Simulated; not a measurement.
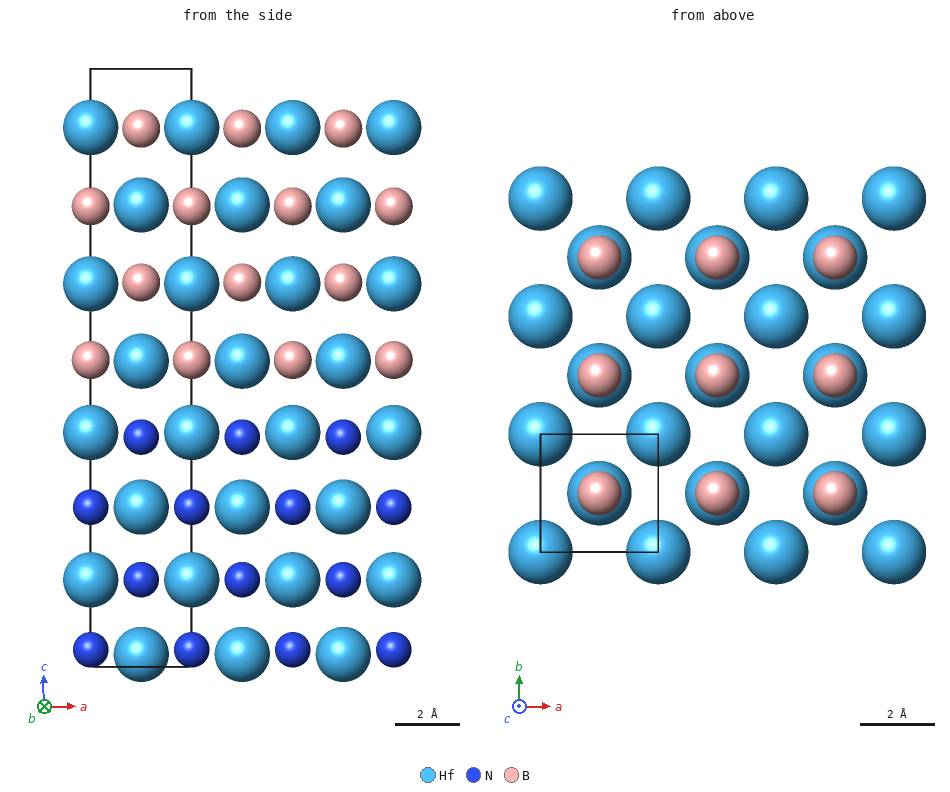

A spheres-only picture of a periodic stack of two materials, seen from the side and from above; the box is the simulation cell in a reduced setting, and 3×3 cells are drawn in the plane (a layer on the cell's face shows at both ends).

### What does the stack consist of?

HfN (1 0 0) (Fm-3m, 8 atoms) and HfB (1 0 0) (Fm-3m, 8 atoms).

### Give the in-plane cell and the period of the stack.

The in-plane vectors are 3.20 and 3.20 Å long, those of HfN, to which HfB is strained; the stack repeats after 18.9 Å.

The atoms and the stacking vector were relaxed with the program, DFT r2SCAN, scalar-relativistic, plane waves, PAW, the in-plane cell held. The two parents, named as they started, are listed structures, not always the stable forms, and thin layers can change their stacking on relaxation.

The r2SCAN cell relaxation behind this (16 atoms in its input) took 15 min (wall time) on 2 threads of Intel Xeon Platinum 8259CL (Skylake/Cascade Lake), with a peak memory of 2.3 GiB. The host was shared, so the time is rough. The program was a development build.
